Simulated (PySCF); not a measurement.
# SbH (triplet) at other levels of theory

What do other methods print for SbH (triplet)?

Method: each script names its method and basis; program: PySCF 2.14.0.

3 further runs of the same task are left out: 1 for a known fault of the program, 2 that didn't finish.

## 1. Starting geometry

SbH (triplet): 2 atoms, charge 0, spin multiplicity 3.

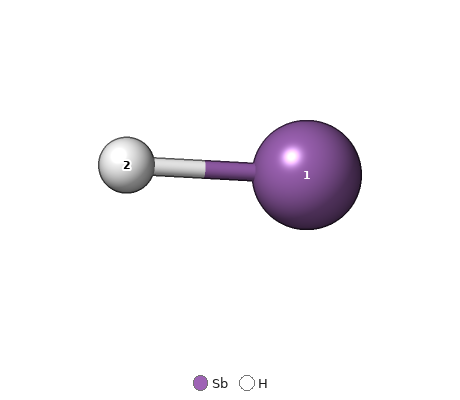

As it starts; antimony purple, hydrogen white; atoms are numbered from 1 in the order of the file.

## 2. The run that the others are compared with

input.py reads:

```python
from pyscf import gto, scf, mp

mol = gto.M(
    atom='Sb 0 0 0; H 0 0 1.938',
    basis='ano-rcc-vdzp',
    charge=0,
    spin=2,
    symmetry=True,
    verbose=4,
)
mf = scf.UHF(mol)
mf = mf.sfx2c1e()
mf.kernel()
mp.MP2(mf).kernel()
mf.dip_moment()
print('orbital energies (hartree):', [e[max(0, n-3):n+3].round(4) for e, n in zip(mf.mo_energy, mol.nelec)])
```

The run is started by

```console
OMP_NUM_THREADS=1 python input.py
```

The log of this run is left out.

Base result: E(SCF) = -6478.474970 Eh, 11 cycles, E(MP2) − E(SCF) = -0.47218 Eh, ⟨S²⟩ = 2.033, μ = 0.58 D (of the SCF density).

The bond length is a typed value, not an optimised one. The triplet is typed in the script; nothing here shows that it is the ground state.

## 3. Hf,lyp (UKS)

Run 1 changes functional: none (Hartree–Fock) → hf,lyp; SCF type: UHF → UKS; step after the SCF: mp2 → analyze.

input.py reads:

```python
from pyscf import gto, dft

mol = gto.M(
    atom='Sb 0 0 0; H 0 0 1.938',
    basis='ano-rcc-vdzp',
    charge=0,
    spin=2,
    symmetry=True,
    verbose=4,
)
mf = dft.UKS(mol, xc='hf,lyp')
mf = mf.sfx2c1e()
mf.kernel()
mf.analyze()
print('orbital energies (hartree):', [e[max(0, n-3):n+3].round(4) for e, n in zip(mf.mo_energy, mol.nelec)])
```

The run is started by

```console
OMP_NUM_THREADS=1 python input.py
```

Output:

```text
[lines on the frontier levels of each cycle are left out]
PySCF version 2.14.0

[INPUT] verbose = 4
[INPUT] num. atoms = 2
[INPUT] num. electrons = 52
[INPUT] charge = 0
[INPUT] spin (= nelec alpha-beta = 2S) = 2
[INPUT] symmetry True subgroup None
[INPUT] Mole.unit = angstrom
[INPUT] Symbol           X                Y                Z      unit          X                Y                Z       unit  Magmom
[INPUT]  1 Sb     0.000000000000   0.000000000000   0.000000000000 AA    0.000000000000   0.000000000000   0.000000000000 Bohr   0.0
[INPUT]  2 H      0.000000000000   0.000000000000   1.938000000000 AA    0.000000000000   0.000000000000   3.662289229407 Bohr   0.0

nuclear repulsion = 13.9257160768421
point group symmetry = Coov
symmetry origin: [0.         0.         0.07042864]
symmetry axis x: [1. 0. 0.]
symmetry axis y: [0. 1. 0.]
symmetry axis z: [0. 0. 1.]
num. orbitals of irrep A1 = 18
num. orbitals of irrep E1x = 10
num. orbitals of irrep E1y = 10
num. orbitals of irrep E2x = 4
num. orbitals of irrep E2y = 4
num. orbitals of irrep E3x = 1
num. orbitals of irrep E3y = 1
number of shells = 6
number of NR pGTOs = 199
number of NR cGTOs = 48
basis = ano-rcc-vdzp
ecp = {}

******** <class 'pyscf.x2c.sfx2c1e.sfX2C1eSymAdaptedUKS'> ********
method = sfX2C1eSymAdaptedUKS
initial guess = minao
damping factor = 0
level_shift factor = 0
DIIS = <class 'pyscf.scf.diis.CDIIS'>
diis_start_cycle = 1
diis_space = 8
diis_damp = 0
SCF conv_tol = 1e-09
SCF conv_tol_grad = None
SCF max_cycles = 50
direct_scf = True
direct_scf_tol = 1e-13
number electrons alpha = 27  beta = 25
XC library pyscf.dft.libxc version 7.0.0
    S. Lehtola, C. Steigemann, M. J.T. Oliveira, and M. A.L. Marques.,  SoftwareX 7, 1–5 (2018)
XC functionals = hf,lyp
    C. Lee, W. Yang, and R. G. Parr.,  Phys. Rev. B 37, 785 (1988)
    B. Miehlich, A. Savin, H. Stoll, and H. Preuss.,  Chem. Phys. Lett. 157, 200 (1989)
radial grids:
    Treutler-Ahlrichs [JCP 102, 346 (1995); DOI:10.1063/1.469408] (M4) radial grids

becke partition: Becke, JCP 88, 2547 (1988); DOI:10.1063/1.454033
pruning grids: <function nwchem_prune>
grids dens level: 3
symmetrized grids: True
atomic radii adjust function: <function treutler_atomic_radii_adjust>
small_rho_cutoff = 0

******** <class 'pyscf.x2c.sfx2c1e.SpinFreeX2CHelper'> ********
approx = 1e
xuncontract = 1
Freeze 0 electrons in irreps []
    52 free electrons in irreps A1 E1x E1y E2x E2y E3x E3y
Set gradient conv threshold to 3.16228e-05
tot grids = 31768
init E= -6480.72216046095

cycle= 1 E= -6481.05408310525  delta_E= -0.332  |g|= 0.0888  |ddm|= 1.32
cycle= 2 E= -6481.0633159108  delta_E= -0.00923  |g|= 0.0357  |ddm|= 0.138
cycle= 3 E= -6481.06438951207  delta_E= -0.00107  |g|= 0.0158  |ddm|= 0.0449
cycle= 4 E= -6481.06463289766  delta_E= -0.000243  |g|= 0.00438  |ddm|= 0.026
cycle= 5 E= -6481.06467049334  delta_E= -3.76e-05  |g|= 0.00255  |ddm|= 0.0102
cycle= 6 E= -6481.06468663788  delta_E= -1.61e-05  |g|= 0.00165  |ddm|= 0.00737
cycle= 7 E= -6481.06470009865  delta_E= -1.35e-05  |g|= 0.00107  |ddm|= 0.00963
cycle= 8 E= -6481.06471088923  delta_E= -1.08e-05  |g|= 0.000328  |ddm|= 0.0158
cycle= 9 E= -6481.0647118179  delta_E= -9.29e-07  |g|= 5.87e-05  |ddm|= 0.00576
cycle= 10 E= -6481.06471182897  delta_E= -1.11e-08  |g|= 9.46e-06  |ddm|= 0.000505
cycle= 11 E= -6481.06471182912  delta_E= -1.5e-10  |g|= 1.39e-06  |ddm|= 3.43e-05
Extra cycle  E= -6481.06471182912  delta_E= -9.09e-13  |g|= 5.99e-07  |ddm|= 2.69e-06
converged SCF energy = -6481.06471182912  <S^2> = 2.0119377  2S+1 = 3.0079479
**** SCF Summaries ****
Total Energy =                       -6481.064711829119005
Nuclear Repulsion Energy =              13.925716076842107
One-electron Energy =                -8928.760354624882893
Two-electron Energy =                 2433.769926718921852
Two-electron Coulomb Energy =         2606.128985624138750
DFT Exchange-Correlation Energy =     -172.359058905216870
TODO: total wave-function symmetry for Coov
alpha occupancy for each irrep:     A1  E1x  E1y  E2x  E2y  E3x  E3y
                                    13    6    6    0    0    0    0
beta  occupancy for each irrep:     A1  E1x  E1y  E2x  E2y  E3x  E3y
                                    13    5    5    0    0    0    0
**** MO energy ****
alpha MO #1 (A1 #1), energy= -1126.08622063022 occ= 1
alpha MO #2 (A1 #2), energy= -174.892319455795 occ= 1
alpha MO #3 (E1x #1), energy= -156.857851434757 occ= 1
alpha MO #4 (E1y #1), energy= -156.857851434757 occ= 1
alpha MO #5 (A1 #3), energy= -156.856353417411 occ= 1
alpha MO #6 (A1 #4), energy= -35.8238990734714 occ= 1
alpha MO #7 (E1x #2), energy= -29.7867911768638 occ= 1
alpha MO #8 (E1y #2), energy= -29.7867911768638 occ= 1
alpha MO #9 (A1 #5), energy= -29.7836474696428 occ= 1
alpha MO #10 (E2x #1), energy= -20.5452463512291 occ= 1
alpha MO #11 (E2y #1), energy= -20.5452463512291 occ= 1
alpha MO #12 (E1x #3), energy= -20.544515167152 occ= 1
alpha MO #13 (E1y #3), energy= -20.544515167152 occ= 1
alpha MO #14 (A1 #6), energy= -20.544508766635 occ= 1
alpha MO #15 (A1 #7), energy= -6.52511702551784 occ= 1
alpha MO #16 (E1x #4), energy= -4.58613708210437 occ= 1
alpha MO #17 (E1y #4), energy= -4.58613708210437 occ= 1
alpha MO #18 (A1 #8), energy= -4.57847609067988 occ= 1
alpha MO #19 (E2x #2), energy= -1.6642045402997 occ= 1
alpha MO #20 (E2y #2), energy= -1.6642045402997 occ= 1
alpha MO #21 (A1 #9), energy= -1.66173854955087 occ= 1
alpha MO #22 (E1x #5), energy= -1.66110663717826 occ= 1
alpha MO #23 (E1y #5), energy= -1.66110663717826 occ= 1
alpha MO #24 (A1 #10), energy= -0.752056918007828 occ= 1
alpha MO #25 (A1 #11), energy= -0.426093328768308 occ= 1
alpha MO #26 (E1x #6), energy= -0.348445112554046 occ= 1
alpha MO #27 (E1y #6), energy= -0.348445112554046 occ= 1
alpha MO #28 (A1 #12), energy= 0.0561970627888306 occ= 0
alpha MO #29 (A1 #13), energy= 0.280689135970169 occ= 0
alpha MO #30 (E1x #7), energy= 0.325670857701271 occ= 0
alpha MO #31 (E1y #7), energy= 0.325670857701271 occ= 0
alpha MO #32 (A1 #14), energy= 0.381292070206254 occ= 0
alpha MO #33 (E1x #8), energy= 0.564011279884377 occ= 0
alpha MO #34 (E1y #8), energy= 0.564011279884377 occ= 0
alpha MO #35 (E2x #3), energy= 0.609608296555491 occ= 0
alpha MO #36 (E2y #3), energy= 0.609608296555491 occ= 0
alpha MO #37 (A1 #15), energy= 0.769182728975267 occ= 0
alpha MO #38 (A1 #16), energy= 0.924283640809259 occ= 0
alpha MO #39 (E1x #9), energy= 1.18068179609942 occ= 0
alpha MO #40 (E1y #9), energy= 1.18068179609942 occ= 0
alpha MO #41 (A1 #17), energy= 1.66919611079078 occ= 0
alpha MO #42 (E3x #1), energy= 2.09811157968766 occ= 0
alpha MO #43 (E3y #1), energy= 2.09811157968766 occ= 0
alpha MO #44 (E2x #4), energy= 2.10002398746709 occ= 0
alpha MO #45 (E2y #4), energy= 2.10002398746709 occ= 0
alpha MO #46 (E1x #10), energy= 2.11721581120585 occ= 0
alpha MO #47 (E1y #10), energy= 2.11721581120585 occ= 0
alpha MO #48 (A1 #18), energy= 2.22766956214952 occ= 0
beta  MO #1 (A1 #1), energy= -1126.08306855425 occ= 1
beta  MO #2 (A1 #2), energy= -174.891521233305 occ= 1
beta  MO #3 (A1 #3), energy= -156.855763873171 occ= 1
beta  MO #4 (E1x #1), energy= -156.854446820121 occ= 1
beta  MO #5 (E1y #1), energy= -156.854446820121 occ= 1
beta  MO #6 (A1 #4), energy= -35.8204165556756 occ= 1
beta  MO #7 (A1 #5), energy= -29.7825251430037 occ= 1
beta  MO #8 (E1x #2), energy= -29.7798351465848 occ= 1
beta  MO #9 (E1y #2), energy= -29.7798351465848 occ= 1
beta  MO #10 (A1 #6), energy= -20.5438197777617 occ= 1
beta  MO #11 (E1x #3), energy= -20.5434470637922 occ= 1
beta  MO #12 (E1y #3), energy= -20.5434470637922 occ= 1
beta  MO #13 (E2x #1), energy= -20.5429197171749 occ= 1
beta  MO #14 (E2y #1), energy= -20.5429197171749 occ= 1
beta  MO #15 (A1 #7), energy= -6.51531425178622 occ= 1
beta  MO #16 (A1 #8), energy= -4.57705229320884 occ= 1
beta  MO #17 (E1x #4), energy= -4.57049384572981 occ= 1
beta  MO #18 (E1y #4), energy= -4.57049384572981 occ= 1
beta  MO #19 (A1 #9), energy= -1.6576634363836 occ= 1
beta  MO #20 (E1x #5), energy= -1.65528140752928 occ= 1
beta  MO #21 (E1y #5), energy= -1.65528140752928 occ= 1
beta  MO #22 (E2x #2), energy= -1.65351322884596 occ= 1
beta  MO #23 (E2y #2), energy= -1.65351322884596 occ= 1
beta  MO #24 (A1 #10), energy= -0.635719856708531 occ= 1
beta  MO #25 (A1 #11), energy= -0.41422040148454 occ= 1
beta  MO #26 (E1x #6), energy= -0.023724224685262 occ= 0
beta  MO #27 (E1y #6), energy= -0.023724224685262 occ= 0
beta  MO #28 (A1 #12), energy= 0.0686338965932349 occ= 0
beta  MO #29 (A1 #13), energy= 0.280527375384912 occ= 0
beta  MO #30 (E1x #7), energy= 0.367063299339876 occ= 0
beta  MO #31 (E1y #7), energy= 0.367063299339876 occ= 0
beta  MO #32 (A1 #14), energy= 0.385646323670705 occ= 0
beta  MO #33 (E1x #8), energy= 0.603404251794145 occ= 0
beta  MO #34 (E1y #8), energy= 0.603404251794145 occ= 0
beta  MO #35 (E2x #3), energy= 0.691476994068931 occ= 0
beta  MO #36 (E2y #3), energy= 0.691476994068931 occ= 0
beta  MO #37 (A1 #15), energy= 0.782680090330724 occ= 0
beta  MO #38 (A1 #16), energy= 0.938876005417742 occ= 0
beta  MO #39 (E1x #9), energy= 1.18438295944806 occ= 0
beta  MO #40 (E1y #9), energy= 1.18438295944806 occ= 0
beta  MO #41 (A1 #17), energy= 1.67191417472112 occ= 0
beta  MO #42 (E2x #4), energy= 2.10601091753677 occ= 0
beta  MO #43 (E2y #4), energy= 2.10601091753677 occ= 0
beta  MO #44 (E3x #1), energy= 2.10674572764855 occ= 0
beta  MO #45 (E3y #1), energy= 2.10674572764855 occ= 0
beta  MO #46 (E1x #10), energy= 2.12107238661952 occ= 0
beta  MO #47 (E1y #10), energy= 2.12107238661952 occ= 0
beta  MO #48 (A1 #18), energy= 2.22864622259586 occ= 0
 ** Mulliken pop alpha/beta on meta-lowdin orthogonal AOs **
 ** Mulliken pop       alpha | beta **
pop of  0 Sb 1s        1.00000 | 1.00000
pop of  0 Sb 2s        1.00000 | 1.00000
pop of  0 Sb 3s        1.00000 | 1.00000
pop of  0 Sb 4s        1.00000 | 1.00000
pop of  0 Sb 5s        0.96588 | 0.94272
pop of  0 Sb 6s        0.00001 | 0.00034
pop of  0 Sb 2px       1.00000 | 1.00000
pop of  0 Sb 2py       1.00000 | 1.00000
pop of  0 Sb 2pz       1.00000 | 1.00000
pop of  0 Sb 3px       1.00000 | 1.00000
pop of  0 Sb 3py       1.00000 | 1.00000
pop of  0 Sb 3pz       1.00000 | 1.00000
pop of  0 Sb 4px       1.00000 | 1.00000
pop of  0 Sb 4py       1.00000 | 1.00000
pop of  0 Sb 4pz       1.00000 | 1.00000
pop of  0 Sb 5px       0.99932 | 0.00000
pop of  0 Sb 5py       0.99932 | 0.00000
pop of  0 Sb 5pz       0.53571 | 0.47944
pop of  0 Sb 6px       0.00056 | 0.00000
pop of  0 Sb 6py       0.00056 | 0.00000
pop of  0 Sb 6pz       0.00178 | 0.00119
pop of  0 Sb 3dxy      1.00000 | 1.00000
pop of  0 Sb 3dyz      1.00000 | 1.00000
pop of  0 Sb 3dz^2     1.00000 | 1.00000
pop of  0 Sb 3dxz      1.00000 | 1.00000
pop of  0 Sb 3dx2-y2    1.00000 | 1.00000
pop of  0 Sb 4dxy      0.99995 | 0.99995
pop of  0 Sb 4dyz      0.99998 | 0.99998
pop of  0 Sb 4dz^2     0.99990 | 0.99994
pop of  0 Sb 4dxz      0.99998 | 0.99998
pop of  0 Sb 4dx2-y2    0.99995 | 0.99995
pop of  0 Sb 5dxy      0.00005 | 0.00004
pop of  0 Sb 5dyz      0.00005 | 0.00002
pop of  0 Sb 5dz^2     0.00564 | 0.00420
pop of  0 Sb 5dxz      0.00005 | 0.00002
pop of  0 Sb 5dx2-y2    0.00005 | 0.00004
pop of  0 Sb 4f-3      0.00000 | 0.00000
pop of  0 Sb 4f-2      0.00001 | 0.00000
pop of  0 Sb 4f-1      0.00001 | 0.00000
pop of  0 Sb 4f+0      0.00006 | 0.00011
pop of  0 Sb 4f+1      0.00001 | 0.00000
pop of  0 Sb 4f+2      0.00001 | 0.00000
pop of  0 Sb 4f+3      0.00000 | 0.00000
pop of  1 H 1s        0.48867 | 0.56943
pop of  1 H 2s        0.00099 | 0.00121
pop of  1 H 2px       0.00009 | 0.00000
pop of  1 H 2py       0.00009 | 0.00000
pop of  1 H 2pz       0.00136 | 0.00142
In total            27.00000 | 25.00000
 ** Mulliken atomic charges   ( Nelec_alpha | Nelec_beta ) **
charge of  0Sb =      0.06327  (    26.50879     24.42794 )
charge of  1H =     -0.06327  (     0.49121      0.57206 )
Dipole moment(X, Y, Z, Debye): -0.00000,  0.00000, -0.57396
orbital energies (hartree): [array([-0.4261, -0.3484, -0.3484,  0.0562,  0.2807,  0.3257]), array([-1.6535, -0.6357, -0.4142, -0.0237, -0.0237,  0.0686])]
```

Run time: 6.9 s. Hardware: 1 thread of Arm Neoverse V1, shared host; peak memory 0.19 GiB.

Outcome: E(SCF) = -6481.064712 Eh, 11 cycles, ⟨S²⟩ = 2.012, μ = 0.57 D.

## 4. ROHF

Run 2 changes SCF type: UHF → ROHF.

input.py reads:

```python
from pyscf import gto, scf, mp

mol = gto.M(
    atom='Sb 0 0 0; H 0 0 1.938',
    basis='ano-rcc-vdzp',
    charge=0,
    spin=2,
    symmetry=True,
    verbose=4,
)
mf = scf.ROHF(mol)
mf = mf.sfx2c1e()
mf.kernel()
mp.MP2(mf).kernel()
mf.dip_moment()
print('orbital energies (hartree):', mf.mo_energy[..., max(0, mol.nelec[1]-3):mol.nelec[0]+3].round(4))
```

The run is started by

```console
OMP_NUM_THREADS=1 python input.py
```

Output:

```text
[... 32 set-up lines left out, the same as in an earlier log ...]
******** <class 'pyscf.x2c.sfx2c1e.sfX2C1eSymAdaptedROHF'> ********
method = sfX2C1eSymAdaptedROHF
[... 12 set-up lines left out, the same as in an earlier log ...]
num. doubly occ = 25  num. singly occ = 2
[... 7 set-up lines left out, the same as in an earlier log ...]
init E= -6478.11751391255
HOMO (E1y) = -0.152117974899652  LUMO (A1) = 0.0390026795058276
cycle= 1 E= -6478.46176933588  delta_E= -0.344  |g|= 0.102  |ddm|= 1.32
HOMO (E1y) = -0.169249835040951  LUMO (A1) = 0.0682574650896313
cycle= 2 E= -6478.46911383359  delta_E= -0.00734  |g|= 0.0524  |ddm|= 0.153
HOMO (E1y) = -0.153261373505798  LUMO (A1) = 0.0802944235427883
cycle= 3 E= -6478.46972807545  delta_E= -0.000614  |g|= 0.0115  |ddm|= 0.0278
HOMO (E1y) = -0.149281019107073  LUMO (A1) = 0.0848218909869707
cycle= 4 E= -6478.46980577035  delta_E= -7.77e-05  |g|= 0.0028  |ddm|= 0.017
HOMO (E1y) = -0.150459467615258  LUMO (A1) = 0.0844184599455322
cycle= 5 E= -6478.46980847023  delta_E= -2.7e-06  |g|= 0.00123  |ddm|= 0.00281
HOMO (E1y) = -0.15056253114684  LUMO (A1) = 0.0843889166678284
cycle= 6 E= -6478.46980874341  delta_E= -2.73e-07  |g|= 0.000131  |ddm|= 0.000913
HOMO (E1y) = -0.150606971458267  LUMO (A1) = 0.0843716555298006
cycle= 7 E= -6478.46980875583  delta_E= -1.24e-08  |g|= 2.48e-05  |ddm|= 0.000252
HOMO (E1y) = -0.150605010974321  LUMO (A1) = 0.0843734374133733
cycle= 8 E= -6478.46980875629  delta_E= -4.58e-10  |g|= 3.25e-06  |ddm|= 6.29e-05
HOMO (E1y) = -0.150604700924873  LUMO (A1) = 0.0843737790618957
Extra cycle  E= -6478.4698087563  delta_E= -3.64e-12  |g|= 1.24e-06  |ddm|= 6.73e-06
converged SCF energy = -6478.4698087563

WARN: RMP2 method does not support ROHF method. ROHF object is converted to UHF object and UMP2 method is called.

******** <class 'pyscf.mp.ump2.UMP2'> ********
nocc = (np.int64(27), np.int64(25)), nmo = (48, 48)
E(UMP2) = -6478.94559042161  E_corr = -0.475781665314414
E(SCS-UMP2) = -6478.88999406613  E_corr = -0.420185309830324
E_corr(same-spin) = -0.173945409861893
E_corr(oppo-spin) = -0.301836255452522
Dipole moment(X, Y, Z, Debye): -0.00000,  0.00000, -0.65218
orbital energies (hartree): [-1.6253 -0.6599 -0.395  -0.1506 -0.1506  0.0844  0.3003  0.3624]
```

Run time: 4.9 s. Hardware: 1 thread of Arm Neoverse V1, shared host.

Result: E(SCF) = -6478.469809 Eh (+0.1404 eV from the base), 8 cycles, E(MP2) − E(SCF) = -0.47578 Eh, μ = 0.65 D (of the SCF density).

On these ROHF orbitals the MP2 class gives a UMP2 expression without the singles term, not ROMP2.

(Part 1 of 2 ends here.)
